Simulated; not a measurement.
**SiOF (doublet): trial inputs and their diagnosis at a displaced geometry (v2)**

2 inputs are run for SiOF (doublet) as typed; the log has to tell whether the result can be used and what must change.

The runs use an electronic-structure code, Gaussian basis; the settings change from run to run.

23 further runs of the same task are left out: 4 for a known fault of the program, 8 that didn't finish, 11 set aside as unsound or not needed.

## Step 1: The geometry

The geometry is a PBE0/def2-TZVP stationary point (not a proven minimum) with its atoms shifted at random (size 0.100 Å).

3 atoms, charge 0, spin multiplicity 2.

Atoms are counted from 1 here; the program's logs count them from 0.

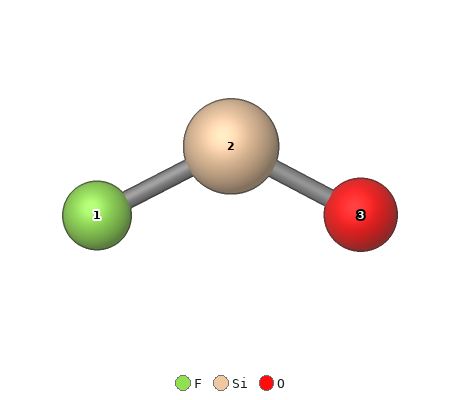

The geometry (fluorine green, silicon light orange, oxygen red); atoms are numbered from 1 in the order of the file.

## Step 2: Attempt 1

in.yaml reads:

```yaml
crystal:
  periodic: [false, false, false]
  atoms:
    - {symbol: F, position_ang: [0.095787, -0.277217, 1.340455]}
    - {symbol: Si, position_ang: [-0.069087, 0.393609, -0.089595]}
    - {symbol: O, position_ang: [0.007534, -0.361765, -1.434441]}
basis:
  gaussian: {orbitals: 6-31G}
magnetization: {spin_polarized: false, initial_magnetization: 1}
correlation: {active_space: {ras: {orbitals: [8, 1, 15], electrons: 14, max_holes: 2, max_particles: 2}, fixed_orbitals: true}}
output: {forces: true}
```

Launch:

```bash
dft run in.yaml --threads 1 --pin off --events-out ev --progress --plain --max-ram 2393MiB
```

The log of the run:

```text
Functional definition: HF
  name "HF"
  cite "Fock, Z. Phys. 61, 126 (1930) doi:10.1007/BF01340294"
  parent pbe
  exchange = exact_x
  correlation = 0
291 factors; integrals over basis functions are off by at most 1.5e-4 eV
mean field evaluation 1: about -12596.4680 eV, gradient 4.5e1 eV
mean field evaluation 2: about -12596.5600 eV, gradient 4.5e1 eV
mean field evaluation 4: about -12601.3088 eV, gradient 8.2e0 eV
mean field evaluation 8: about -12601.4788 eV, gradient 4.0e-1 eV
mean field evaluation 16: about -12601.4876 eV, gradient 3.9e-3 eV
mean field evaluation 32: about -12601.4170 eV, gradient 4.2e-3 eV
mean field evaluation 64: about -12598.1005 eV, gradient 2.6e1 eV
mean field evaluation 96: about -12596.4670 eV, gradient 4.5e1 eV
mean field -12601.48756256 eV, -463.0961263291 hartree, gradient 3.8e-6 eV, S^2 0.750000; 7 other end points of the search recorded, 0 dependent functions left out
reference -12601.48756256 eV, -463.0961263291 hartree; 16, 15 occupied and 15, 16 virtual orbitals, 291 factors
Error: 14 electrons in 24 orbitals form no window around the highest filled level of the reference
```

It took 0.45 s on 1 thread of Arm Neoverse V1, shared host.

**Diagnosis.** The run stopped with an error. The electron count of the restricted space is wrong. To mend it, count the correlated electrons again.

## Step 3: Attempt 2

in.yaml reads:

```yaml
crystal:
  periodic: [false, false, false]
  atoms:
    - {symbol: F, position_ang: [0.095787, -0.277217, 1.340455]}
    - {symbol: Si, position_ang: [-0.069087, 0.393609, -0.089595]}
    - {symbol: O, position_ang: [0.007534, -0.361765, -1.434441]}
basis:
  gaussian: {orbitals: "6-31G*", fitting: {mean_field: def2-universal-jkfit}}
magnetization: {spin_polarized: false, initial_magnetization: 1}
correlation: {active_space: {ras: {orbitals: [8, 1, 33], electrons: 18, max_holes: 2, max_particles: 2}, fixed_orbitals: true}}
scf: {omitted_lower_state_checks: [cluster_reference]}
```

Same command.

The log of the run:

```text
Functional definition: HF
  name "HF"
  cite "Fock, Z. Phys. 61, 126 (1930) doi:10.1007/BF01340294"
  parent pbe
  exchange = exact_x
  correlation = 0
these checks for a lower state are left out or cut short: cluster_reference
282 factors; integrals over basis functions are off by at most 3.9e-2 eV
mean field evaluation 1: about -12600.2905 eV, gradient 4.5e1 eV
mean field evaluation 2: about -12598.2481 eV, gradient 5.4e1 eV
mean field evaluation 4: about -12604.8584 eV, gradient 2.2e0 eV
mean field evaluation 8: about -12604.9227 eV, gradient 8.6e-2 eV
mean field evaluation 16: about -12602.7720 eV, gradient 1.9e1 eV
mean field evaluation 32: about -12604.7939 eV, gradient 1.5e0 eV
mean field -12604.92282265 eV, -463.2223698088 hartree, gradient 2.6e-6 eV, S^2 0.750000; 6 other end points of the search recorded, 0 dependent functions left out
reference -12604.92282265 eV, -463.2223698088 hartree; 16, 15 occupied and 33, 34 virtual orbitals, 282 factors
Error: 18 electrons in 42 orbitals form no window around the highest filled level of the reference
```

Run time: 0.99 s. Hardware: 1 thread of Arm Neoverse V1, shared host.

Diagnosis: The run stopped with an error. The electron count of the restricted space is wrong. Fix: count the correlated electrons again.

## Step 4: How the runs ended

| attempt | level | ended | cause | time |
| --- | --- | --- | --- | --- |
| 1 | CISD/6-31G | stopped by an error | the electron count of the restricted space is wrong | 0.45 s |
| 2 | CISD/6-31G* | stopped by an error | the electron count of the restricted space is wrong | 0.99 s |

2 stopped by an error.
